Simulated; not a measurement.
# Density of states and valence spectrum of Nb₂CS₂ trilayer

Nb₂CS₂ trilayer, a = 3.269 Å in the plane. Computed with PBEsol (a plane-wave cutoff of 420 eV and 12 × 12 × 1 k-points). Each shell's density of states is weighted with its atomic cross section and broadened (Gaussian of 0.6 eV, Lorentzian of 0.2 eV growing by 0.03 eV per eV of depth). Atoms further below the surface count less.

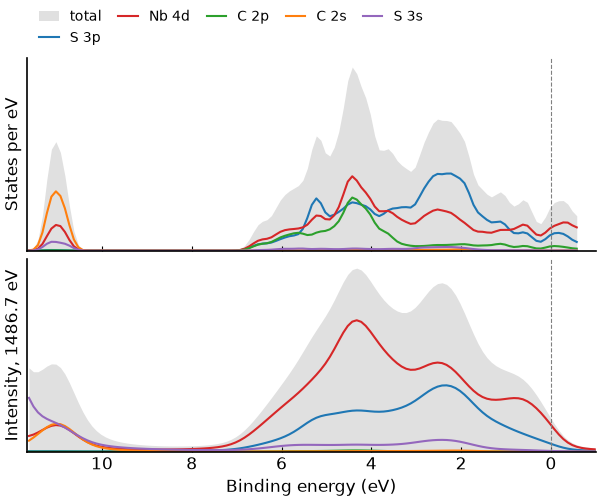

Of the filled states in the plot 35 % are Nb 4d, but they give 60 % of the intensity that these states yield at 1486.7 eV, since their cross section per electron is the larger one. In the plot the spectrum peaks at 2.4 eV (Nb 4d, 52 %), 4.3 eV (Nb 4d, 71 %) and 11.1 eV (a mix, S 3s first with 35 %). Another strong line lies outside the plot: S 3s at 12.5 eV.

Measured spectra hold satellites and a background too, and their peaks are shifted by self-energy effects.

Run time: 21 s on 4 threads of Arm Neoverse V2, shared host (SCF, states at listed k-points and DOS, PBEsol, Nb2CS2, 15 atoms, k-mesh 12×12×1, cutoff 420 eV).
